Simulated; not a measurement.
# Mg₂H (doublet): BHLYP, CAM-B3LYP, wB97M-V, B2PLYP over a scan of the angle Mg2–Mg1–H3, cc-pVDZ

How well do these functionals follow the top wave-function level for Mg₂H (doublet) over a scan of the angle Mg2–Mg1–H3?

The runs use an electronic-structure code, Gaussian basis; cc-pVDZ, all electrons in the functionals, frozen cores in the correlation of double hybrids and RPA.

Plan: BHLYP, CAM-B3LYP, wB97M-V, B2PLYP, at 73.0°; 91.8°; 101.5°; 122.5°; 138.3°; 159.5°; 180.0°.

22 further runs of the same task are left out: 12 for a known fault of the program, 8 that didn't finish, 2 set aside as unsound or not needed. Runs told in other sessions of the task aren't counted.

**1. What is computed**

The geometry derives from a PBE0/def2-TZVP stationary point (not a proven minimum). One angle is set to the value named; bond lengths are kept.

3 atoms, charge 0, spin multiplicity 2.

Atoms are counted from 1 here; the program's logs count them from 0.

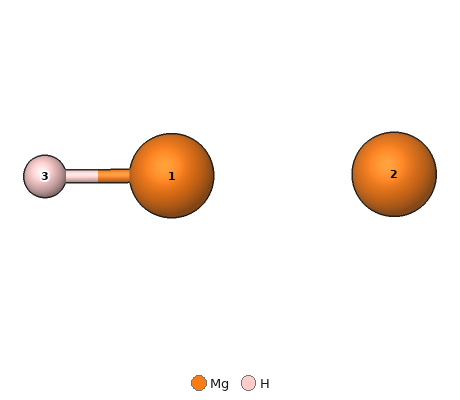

The structure; magnesium orange, hydrogen pink; atoms are numbered from 1 in the order of the file.

No dispersion term is added; wB97M-V holds VV10 nonlocal correlation.

The geometry shown and the zero of energy belong to the point 180.0°. The yardstick, FCI, and other wave-function levels (R restricted, U unrestricted, valence and pair active spaces) come from earlier runs.

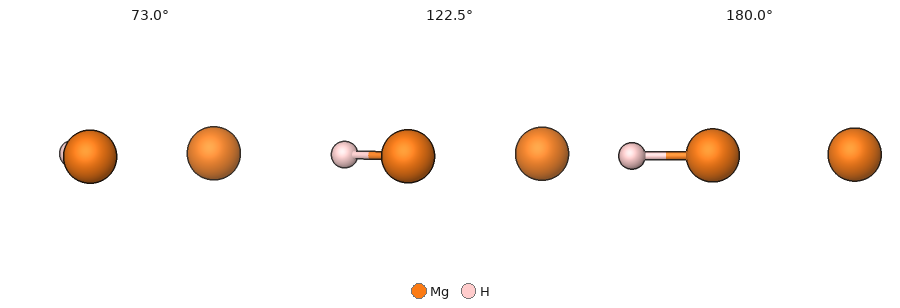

Three points of the scan; sticks are drawn by distance.

**2. BHLYP, 73.0°**

The input, in.yaml:

```yaml
crystal:
  periodic: [false, false, false]
  atoms:
    - {symbol: Mg, position_ang: [-1.228628, 0.000000, 0.867188]}
    - {symbol: Mg, position_ang: [1.221713, 0.000000, -0.945970]}
    - {symbol: H, position_ang: [0.166750, 0.000000, 1.899713]}
basis:
  gaussian: {orbitals: cc-pVDZ}
magnetization: {spin_polarized: true, initial_magnetization: 1}
hamiltonian: {xc: {name: BHLYP}}
```

The run is started by

```sh
$ dft run in.yaml --threads 1 --pin off --events-out ev --progress --plain --max-ram 2393MiB
```

What it wrote (excerpt; [...] marks lines left out):

```text
Functional definition: BHLYP
  name "BHLYP"
  cite "Becke, J. Chem. Phys. 98, 1372 (1993) doi:10.1063/1.464304"
  cite "Becke, Phys. Rev. A 38, 3098 (1988) doi:10.1103/PhysRevA.38.3098"
  cite "Lee, Yang & Parr, Phys. Rev. B 37, 785 (1988) doi:10.1103/PhysRevB.37.785"
[...]
370 factors; integrals over basis functions are off by at most 1.3e-3 eV
[...]
mean field -10903.36832582 eV, -400.6913954053 hartree, gradient 4.5e-5 eV, S^2 0.759962; 2 other end points of the search recorded, 0 dependent functions left out
reference -10903.36846038 eV, -400.6914003503 hartree; 13, 12 occupied and 28, 29 virtual orbitals, 370 factors
Total energy: -10903.36846038 eV, -400.6914003503 hartree
```

It took 1.9 s on 1 thread of Arm Neoverse V1, shared host.

From the report: ⟨S²⟩ of the determinant 0.760 (pure doublet: 0.75).

**3. BHLYP, 91.8°**

The input, in.yaml:

```yaml
crystal:
  periodic: [false, false, false]
  atoms:
    - {symbol: Mg, position_ang: [-1.063645, 0.000000, 1.046951]}
    - {symbol: Mg, position_ang: [1.057658, 0.000000, -1.142064]}
    - {symbol: H, position_ang: [0.144358, 0.000000, 2.293513]}
basis:
  gaussian: {orbitals: cc-pVDZ}
magnetization: {spin_polarized: true, initial_magnetization: 1}
hamiltonian: {xc: {name: BHLYP}}
```

The command is unchanged.

What it wrote (excerpt; [...] marks lines left out):

```text
Functional definition: BHLYP
  name "BHLYP"
  cite "Becke, J. Chem. Phys. 98, 1372 (1993) doi:10.1063/1.464304"
  cite "Becke, Phys. Rev. A 38, 3098 (1988) doi:10.1103/PhysRevA.38.3098"
  cite "Lee, Yang & Parr, Phys. Rev. B 37, 785 (1988) doi:10.1103/PhysRevB.37.785"
[...]
370 factors; integrals over basis functions are off by at most 1.3e-3 eV
[...]
mean field -10903.44723210 eV, -400.6942951575 hartree, gradient 3.7e-5 eV, S^2 0.769280; 2 other end points of the search recorded, 0 dependent functions left out
reference -10903.44736999 eV, -400.6943002251 hartree; 13, 12 occupied and 28, 29 virtual orbitals, 370 factors
Total energy: -10903.44736999 eV, -400.6943002251 hartree
```

It took 1.9 s on 1 thread of Arm Neoverse V1, shared host.

From the report: ⟨S²⟩ of the determinant 0.769 (pure doublet: 0.75).

**4. BHLYP, 101.5°**

The input, in.yaml:

```yaml
crystal:
  periodic: [false, false, false]
  atoms:
    - {symbol: Mg, position_ang: [-0.967037, 0.000000, 1.128981]}
    - {symbol: Mg, position_ang: [0.961595, 0.000000, -1.231547]}
    - {symbol: H, position_ang: [0.131247, 0.000000, 2.473214]}
basis:
  gaussian: {orbitals: cc-pVDZ}
magnetization: {spin_polarized: true, initial_magnetization: 1}
hamiltonian: {xc: {name: BHLYP}}
```

Same command.

What it wrote (excerpt; [...] marks lines left out):

```text
Functional definition: BHLYP
  name "BHLYP"
  cite "Becke, J. Chem. Phys. 98, 1372 (1993) doi:10.1063/1.464304"
  cite "Becke, Phys. Rev. A 38, 3098 (1988) doi:10.1103/PhysRevA.38.3098"
  cite "Lee, Yang & Parr, Phys. Rev. B 37, 785 (1988) doi:10.1103/PhysRevB.37.785"
[...]
370 factors; integrals over basis functions are off by at most 1.3e-3 eV
[...]
mean field -10903.49125335 eV, -400.6959129089 hartree, gradient 5.1e-5 eV, S^2 0.774111; 2 other end points of the search recorded, 0 dependent functions left out
reference -10903.49139323 eV, -400.6959180492 hartree; 13, 12 occupied and 28, 29 virtual orbitals, 370 factors
Total energy: -10903.49139323 eV, -400.6959180492 hartree
```

Run time: 1.9 s. Hardware: 1 thread of Arm Neoverse V1, shared host.

From the report: ⟨S²⟩ of the determinant 0.774 (pure doublet: 0.75).

**5. BHLYP, 122.5°**

The input, in.yaml:

```yaml
crystal:
  periodic: [false, false, false]
  atoms:
    - {symbol: Mg, position_ang: [-0.735151, 0.000000, 1.278173]}
    - {symbol: Mg, position_ang: [0.731014, 0.000000, -1.394292]}
    - {symbol: H, position_ang: [0.099775, 0.000000, 2.800043]}
basis:
  gaussian: {orbitals: cc-pVDZ}
magnetization: {spin_polarized: true, initial_magnetization: 1}
hamiltonian: {xc: {name: BHLYP}}
```

Launched as before.

What it wrote (excerpt; [...] marks lines left out):

```text
Functional definition: BHLYP
  name "BHLYP"
  cite "Becke, J. Chem. Phys. 98, 1372 (1993) doi:10.1063/1.464304"
  cite "Becke, Phys. Rev. A 38, 3098 (1988) doi:10.1103/PhysRevA.38.3098"
  cite "Lee, Yang & Parr, Phys. Rev. B 37, 785 (1988) doi:10.1103/PhysRevB.37.785"
[...]
370 factors; integrals over basis functions are off by at most 1.2e-3 eV
[...]
mean field -10903.58551043 eV, -400.6993767926 hartree, gradient 7.3e-5 eV, S^2 0.779431; 2 other end points of the search recorded, 0 dependent functions left out
reference -10903.58565439 eV, -400.6993820830 hartree; 13, 12 occupied and 28, 29 virtual orbitals, 370 factors
Total energy: -10903.58565439 eV, -400.6993820830 hartree
```

It took 1.9 s on 1 thread of Arm Neoverse V1, shared host.

From the report: ⟨S²⟩ of the determinant 0.779 (pure doublet: 0.75).

**6. BHLYP, 138.3°**

The input, in.yaml:

```yaml
crystal:
  periodic: [false, false, false]
  atoms:
    - {symbol: Mg, position_ang: [-0.567588, 0.000000, 0.408812]}
    - {symbol: Mg, position_ang: [0.517346, 0.000000, -2.439807]}
    - {symbol: H, position_ang: [0.050242, 0.000000, 2.030995]}
basis:
  gaussian: {orbitals: cc-pVDZ}
magnetization: {spin_polarized: true, initial_magnetization: 1}
hamiltonian: {xc: {name: BHLYP}}
```

The command is unchanged.

What it wrote (excerpt; [...] marks lines left out):

```text
Functional definition: BHLYP
  name "BHLYP"
  cite "Becke, J. Chem. Phys. 98, 1372 (1993) doi:10.1063/1.464304"
  cite "Becke, Phys. Rev. A 38, 3098 (1988) doi:10.1103/PhysRevA.38.3098"
  cite "Lee, Yang & Parr, Phys. Rev. B 37, 785 (1988) doi:10.1103/PhysRevB.37.785"
[...]
370 factors; integrals over basis functions are off by at most 1.0e-3 eV
[...]
mean field -10903.64650162 eV, -400.7016181776 hartree, gradient 6.6e-5 eV, S^2 0.777234; 2 other end points of the search recorded, 0 dependent functions left out
reference -10903.64664684 eV, -400.7016235142 hartree; 13, 12 occupied and 28, 29 virtual orbitals, 370 factors
Total energy: -10903.64664684 eV, -400.7016235142 hartree
```

It took 1.8 s on 1 thread of Arm Neoverse V1, shared host.

From the report: ⟨S²⟩ of the determinant 0.777 (pure doublet: 0.75).

**7. BHLYP, 159.5°**

The input, in.yaml:

```yaml
crystal:
  periodic: [false, false, false]
  atoms:
    - {symbol: Mg, position_ang: [-0.283766, 0.000000, 0.430477]}
    - {symbol: Mg, position_ang: [0.258647, 0.000000, -2.569106]}
    - {symbol: H, position_ang: [0.025118, 0.000000, 2.138628]}
basis:
  gaussian: {orbitals: cc-pVDZ}
magnetization: {spin_polarized: true, initial_magnetization: 1}
hamiltonian: {xc: {name: BHLYP}}
```

Launched as before.

What it wrote (excerpt; [...] marks lines left out):

```text
Functional definition: BHLYP
  name "BHLYP"
  cite "Becke, J. Chem. Phys. 98, 1372 (1993) doi:10.1063/1.464304"
  cite "Becke, Phys. Rev. A 38, 3098 (1988) doi:10.1103/PhysRevA.38.3098"
  cite "Lee, Yang & Parr, Phys. Rev. B 37, 785 (1988) doi:10.1103/PhysRevB.37.785"
[...]
370 factors; integrals over basis functions are off by at most 1.1e-3 eV
[...]
mean field -10903.70366214 eV, -400.7037187880 hartree, gradient 5.1e-5 eV, S^2 0.770458; 2 other end points of the search recorded, 0 dependent functions left out
reference -10903.70380781 eV, -400.7037241411 hartree; 13, 12 occupied and 28, 29 virtual orbitals, 370 factors
Total energy: -10903.70380781 eV, -400.7037241411 hartree
```

It took 1.8 s on 1 thread of Arm Neoverse V1, shared host.

From the report: ⟨S²⟩ of the determinant 0.770 (pure doublet: 0.75).

**8. BHLYP, 180.0°**

The input, in.yaml:

```yaml
crystal:
  periodic: [false, false, false]
  atoms:
    - {symbol: Mg, position_ang: [0.000000, 0.000000, 0.437459]}
    - {symbol: Mg, position_ang: [0.000000, 0.000000, -2.610772]}
    - {symbol: H, position_ang: [0.000000, 0.000000, 2.173313]}
basis:
  gaussian: {orbitals: cc-pVDZ}
magnetization: {spin_polarized: true, initial_magnetization: 1}
hamiltonian: {xc: {name: BHLYP}}
```

The command is unchanged.

What it wrote (excerpt; [...] marks lines left out):

```text
Functional definition: BHLYP
  name "BHLYP"
  cite "Becke, J. Chem. Phys. 98, 1372 (1993) doi:10.1063/1.464304"
  cite "Becke, Phys. Rev. A 38, 3098 (1988) doi:10.1103/PhysRevA.38.3098"
  cite "Lee, Yang & Parr, Phys. Rev. B 37, 785 (1988) doi:10.1103/PhysRevB.37.785"
[...]
370 factors; integrals over basis functions are off by at most 1.1e-3 eV
[...]
mean field -10903.72340569 eV, -400.7044443501 hartree, gradient 3.9e-5 eV, S^2 0.767144; 1 other end points of the search recorded, 0 dependent functions left out
reference -10903.72355109 eV, -400.7044496931 hartree; 13, 12 occupied and 28, 29 virtual orbitals, 370 factors
Total energy: -10903.72355109 eV, -400.7044496931 hartree
```

Run time: 1.7 s. Hardware: 1 thread of Arm Neoverse V1, shared host.

From the report: ⟨S²⟩ of the determinant 0.767 (pure doublet: 0.75).

**9. CAM-B3LYP, 73.0°**

The input, in.yaml:

```yaml
crystal:
  periodic: [false, false, false]
  atoms:
    - {symbol: Mg, position_ang: [-1.228628, 0.000000, 0.867188]}
    - {symbol: Mg, position_ang: [1.221713, 0.000000, -0.945970]}
    - {symbol: H, position_ang: [0.166750, 0.000000, 1.899713]}
basis:
  gaussian: {orbitals: cc-pVDZ}
magnetization: {spin_polarized: true, initial_magnetization: 1}
hamiltonian: {xc: {name: CAM-B3LYP}}
```

Same command.

What it wrote (excerpt; [...] marks lines left out):

```text
Functional definition: CAM-B3LYP
  name "CAM-B3LYP"
  cite "Yanai, Tew & Handy, Chem. Phys. Lett. 393, 51 (2004) doi:10.1016/j.cplett.2004.06.011"
  cite "Iikura, Tsuneda, Yanai & Hirao, J. Chem. Phys. 115, 3540 (2001) doi:10.1063/1.1383587"
  cite "Becke, Phys. Rev. A 38, 3098 (1988) doi:10.1103/PhysRevA.38.3098"
  cite "Lee, Yang & Parr, Phys. Rev. B 37, 785 (1988) doi:10.1103/PhysRevB.37.785"
[...]
370 factors; integrals over basis functions are off by at most 1.3e-3 eV
159 factors; integrals over basis functions are off by at most 1.8e-5 eV
[...]
mean field -10903.20063811 eV, -400.6852329957 hartree, gradient 4.3e-5 eV, S^2 0.758650; 2 other end points of the search recorded, 0 dependent functions left out
reference -10903.20073523 eV, -400.6852365647 hartree; 13, 12 occupied and 28, 29 virtual orbitals, 370 factors
Total energy: -10903.20073523 eV, -400.6852365647 hartree
```

Wall time 2.8 s (1 thread of Arm Neoverse V1, shared host).

From the report: ⟨S²⟩ of the determinant 0.759 (pure doublet: 0.75).

**10. CAM-B3LYP, 91.8°**

The input, in.yaml:

```yaml
crystal:
  periodic: [false, false, false]
  atoms:
    - {symbol: Mg, position_ang: [-1.063645, 0.000000, 1.046951]}
    - {symbol: Mg, position_ang: [1.057658, 0.000000, -1.142064]}
    - {symbol: H, position_ang: [0.144358, 0.000000, 2.293513]}
basis:
  gaussian: {orbitals: cc-pVDZ}
magnetization: {spin_polarized: true, initial_magnetization: 1}
hamiltonian: {xc: {name: CAM-B3LYP}}
```

Launched as before.

What it wrote (excerpt; [...] marks lines left out):

```text
Functional definition: CAM-B3LYP
  name "CAM-B3LYP"
  cite "Yanai, Tew & Handy, Chem. Phys. Lett. 393, 51 (2004) doi:10.1016/j.cplett.2004.06.011"
  cite "Iikura, Tsuneda, Yanai & Hirao, J. Chem. Phys. 115, 3540 (2001) doi:10.1063/1.1383587"
  cite "Becke, Phys. Rev. A 38, 3098 (1988) doi:10.1103/PhysRevA.38.3098"
  cite "Lee, Yang & Parr, Phys. Rev. B 37, 785 (1988) doi:10.1103/PhysRevB.37.785"
[...]
370 factors; integrals over basis functions are off by at most 1.3e-3 eV
159 factors; integrals over basis functions are off by at most 1.8e-5 eV
[...]
mean field -10903.27767040 eV, -400.6880638801 hartree, gradient 6.0e-5 eV, S^2 0.768192; 2 other end points of the search recorded, 0 dependent functions left out
reference -10903.27777001 eV, -400.6880675407 hartree; 13, 12 occupied and 28, 29 virtual orbitals, 370 factors
Total energy: -10903.27777001 eV, -400.6880675407 hartree
```

Wall time 2.7 s (1 thread of Arm Neoverse V1, shared host).

From the report: ⟨S²⟩ of the determinant 0.768 (pure doublet: 0.75).

**11. CAM-B3LYP, 101.5°**

The input, in.yaml:

```yaml
crystal:
  periodic: [false, false, false]
  atoms:
    - {symbol: Mg, position_ang: [-0.967037, 0.000000, 1.128981]}
    - {symbol: Mg, position_ang: [0.961595, 0.000000, -1.231547]}
    - {symbol: H, position_ang: [0.131247, 0.000000, 2.473214]}
basis:
  gaussian: {orbitals: cc-pVDZ}
magnetization: {spin_polarized: true, initial_magnetization: 1}
hamiltonian: {xc: {name: CAM-B3LYP}}
```

Launched as before.

What it wrote (excerpt; [...] marks lines left out):

```text
Functional definition: CAM-B3LYP
  name "CAM-B3LYP"
  cite "Yanai, Tew & Handy, Chem. Phys. Lett. 393, 51 (2004) doi:10.1016/j.cplett.2004.06.011"
  cite "Iikura, Tsuneda, Yanai & Hirao, J. Chem. Phys. 115, 3540 (2001) doi:10.1063/1.1383587"
  cite "Becke, Phys. Rev. A 38, 3098 (1988) doi:10.1103/PhysRevA.38.3098"
  cite "Lee, Yang & Parr, Phys. Rev. B 37, 785 (1988) doi:10.1103/PhysRevB.37.785"
[...]
370 factors; integrals over basis functions are off by at most 1.3e-3 eV
159 factors; integrals over basis functions are off by at most 1.9e-5 eV
[...]
mean field -10903.31983227 eV, -400.6896133003 hartree, gradient 6.5e-5 eV, S^2 0.773422; 2 other end points of the search recorded, 0 dependent functions left out
reference -10903.31993312 eV, -400.6896170063 hartree; 13, 12 occupied and 28, 29 virtual orbitals, 370 factors
Total energy: -10903.31993312 eV, -400.6896170063 hartree
```

Run time: 2.8 s. Hardware: 1 thread of Arm Neoverse V1, shared host.

From the report: ⟨S²⟩ of the determinant 0.773 (pure doublet: 0.75).

**12. CAM-B3LYP, 122.5°**

The input, in.yaml:

```yaml
crystal:
  periodic: [false, false, false]
  atoms:
    - {symbol: Mg, position_ang: [-0.735151, 0.000000, 1.278173]}
    - {symbol: Mg, position_ang: [0.731014, 0.000000, -1.394292]}
    - {symbol: H, position_ang: [0.099775, 0.000000, 2.800043]}
basis:
  gaussian: {orbitals: cc-pVDZ}
magnetization: {spin_polarized: true, initial_magnetization: 1}
hamiltonian: {xc: {name: CAM-B3LYP}}
```

Launched as before.

What it wrote (excerpt; [...] marks lines left out):

```text
Functional definition: CAM-B3LYP
  name "CAM-B3LYP"
  cite "Yanai, Tew & Handy, Chem. Phys. Lett. 393, 51 (2004) doi:10.1016/j.cplett.2004.06.011"
  cite "Iikura, Tsuneda, Yanai & Hirao, J. Chem. Phys. 115, 3540 (2001) doi:10.1063/1.1383587"
  cite "Becke, Phys. Rev. A 38, 3098 (1988) doi:10.1103/PhysRevA.38.3098"
  cite "Lee, Yang & Parr, Phys. Rev. B 37, 785 (1988) doi:10.1103/PhysRevB.37.785"
[...]
370 factors; integrals over basis functions are off by at most 1.2e-3 eV
159 factors; integrals over basis functions are off by at most 1.9e-5 eV
[...]
mean field -10903.41083390 eV, -400.6929575487 hartree, gradient 4.8e-5 eV, S^2 0.779502; 0 other end points of the search recorded, 0 dependent functions left out
reference -10903.41093731 eV, -400.6929613486 hartree; 13, 12 occupied and 28, 29 virtual orbitals, 370 factors
Total energy: -10903.41093731 eV, -400.6929613486 hartree
```

Run time: 2.8 s. Hardware: 1 thread of Arm Neoverse V1, shared host.

From the report: ⟨S²⟩ of the determinant 0.780 (pure doublet: 0.75).

**13. CAM-B3LYP, 138.3°**

The input, in.yaml:

```yaml
crystal:
  periodic: [false, false, false]
  atoms:
    - {symbol: Mg, position_ang: [-0.567588, 0.000000, 0.408812]}
    - {symbol: Mg, position_ang: [0.517346, 0.000000, -2.439807]}
    - {symbol: H, position_ang: [0.050242, 0.000000, 2.030995]}
basis:
  gaussian: {orbitals: cc-pVDZ}
magnetization: {spin_polarized: true, initial_magnetization: 1}
hamiltonian: {xc: {name: CAM-B3LYP}}
```

Launched as before.

What it wrote (excerpt; [...] marks lines left out):

```text
Functional definition: CAM-B3LYP
  name "CAM-B3LYP"
  cite "Yanai, Tew & Handy, Chem. Phys. Lett. 393, 51 (2004) doi:10.1016/j.cplett.2004.06.011"
  cite "Iikura, Tsuneda, Yanai & Hirao, J. Chem. Phys. 115, 3540 (2001) doi:10.1063/1.1383587"
  cite "Becke, Phys. Rev. A 38, 3098 (1988) doi:10.1103/PhysRevA.38.3098"
  cite "Lee, Yang & Parr, Phys. Rev. B 37, 785 (1988) doi:10.1103/PhysRevB.37.785"
[...]
370 factors; integrals over basis functions are off by at most 1.0e-3 eV
159 factors; integrals over basis functions are off by at most 2.0e-5 eV
[...]
mean field -10903.47115241 eV, -400.6951742128 hartree, gradient 7.7e-5 eV, S^2 0.777390; 2 other end points of the search recorded, 0 dependent functions left out
reference -10903.47125685 eV, -400.6951780509 hartree; 13, 12 occupied and 28, 29 virtual orbitals, 370 factors
Total energy: -10903.47125685 eV, -400.6951780509 hartree
```

Run time: 2.8 s. Hardware: 1 thread of Arm Neoverse V1, shared host.

From the report: ⟨S²⟩ of the determinant 0.777 (pure doublet: 0.75).

**14. CAM-B3LYP, 159.5°**

The input, in.yaml:

```yaml
crystal:
  periodic: [false, false, false]
  atoms:
    - {symbol: Mg, position_ang: [-0.283766, 0.000000, 0.430477]}
    - {symbol: Mg, position_ang: [0.258647, 0.000000, -2.569106]}
    - {symbol: H, position_ang: [0.025118, 0.000000, 2.138628]}
basis:
  gaussian: {orbitals: cc-pVDZ}
magnetization: {spin_polarized: true, initial_magnetization: 1}
hamiltonian: {xc: {name: CAM-B3LYP}}
```

Same command.

What it wrote (excerpt; [...] marks lines left out):

```text
Functional definition: CAM-B3LYP
  name "CAM-B3LYP"
  cite "Yanai, Tew & Handy, Chem. Phys. Lett. 393, 51 (2004) doi:10.1016/j.cplett.2004.06.011"
  cite "Iikura, Tsuneda, Yanai & Hirao, J. Chem. Phys. 115, 3540 (2001) doi:10.1063/1.1383587"
  cite "Becke, Phys. Rev. A 38, 3098 (1988) doi:10.1103/PhysRevA.38.3098"
  cite "Lee, Yang & Parr, Phys. Rev. B 37, 785 (1988) doi:10.1103/PhysRevB.37.785"
[...]
370 factors; integrals over basis functions are off by at most 1.1e-3 eV
159 factors; integrals over basis functions are off by at most 2.0e-5 eV
[...]
mean field -10903.52917887 eV, -400.6973066460 hartree, gradient 8.3e-5 eV, S^2 0.770427; 2 other end points of the search recorded, 0 dependent functions left out
reference -10903.52928364 eV, -400.6973104961 hartree; 13, 12 occupied and 28, 29 virtual orbitals, 370 factors
Total energy: -10903.52928364 eV, -400.6973104961 hartree
```

Wall time 2.7 s (1 thread of Arm Neoverse V1, shared host).

From the report: ⟨S²⟩ of the determinant 0.770 (pure doublet: 0.75).

**15. CAM-B3LYP, 180.0°**

The input, in.yaml:

```yaml
crystal:
  periodic: [false, false, false]
  atoms:
    - {symbol: Mg, position_ang: [0.000000, 0.000000, 0.437459]}
    - {symbol: Mg, position_ang: [0.000000, 0.000000, -2.610772]}
    - {symbol: H, position_ang: [0.000000, 0.000000, 2.173313]}
basis:
  gaussian: {orbitals: cc-pVDZ}
magnetization: {spin_polarized: true, initial_magnetization: 1}
hamiltonian: {xc: {name: CAM-B3LYP}}
```

Launched as before.

What it wrote (excerpt; [...] marks lines left out):

```text
Functional definition: CAM-B3LYP
  name "CAM-B3LYP"
  cite "Yanai, Tew & Handy, Chem. Phys. Lett. 393, 51 (2004) doi:10.1016/j.cplett.2004.06.011"
  cite "Iikura, Tsuneda, Yanai & Hirao, J. Chem. Phys. 115, 3540 (2001) doi:10.1063/1.1383587"
  cite "Becke, Phys. Rev. A 38, 3098 (1988) doi:10.1103/PhysRevA.38.3098"
  cite "Lee, Yang & Parr, Phys. Rev. B 37, 785 (1988) doi:10.1103/PhysRevB.37.785"
[...]
370 factors; integrals over basis functions are off by at most 1.1e-3 eV
159 factors; integrals over basis functions are off by at most 2.3e-5 eV
[...]
mean field -10903.54962950 eV, -400.6980581928 hartree, gradient 4.0e-5 eV, S^2 0.767037; 1 other end points of the search recorded, 0 dependent functions left out
reference -10903.54973402 eV, -400.6980620337 hartree; 13, 12 occupied and 28, 29 virtual orbitals, 370 factors
Total energy: -10903.54973402 eV, -400.6980620337 hartree
```

It took 2.5 s on 1 thread of Arm Neoverse V1, shared host.

From the report: ⟨S²⟩ of the determinant 0.767 (pure doublet: 0.75).

[end of part 1 of 3]
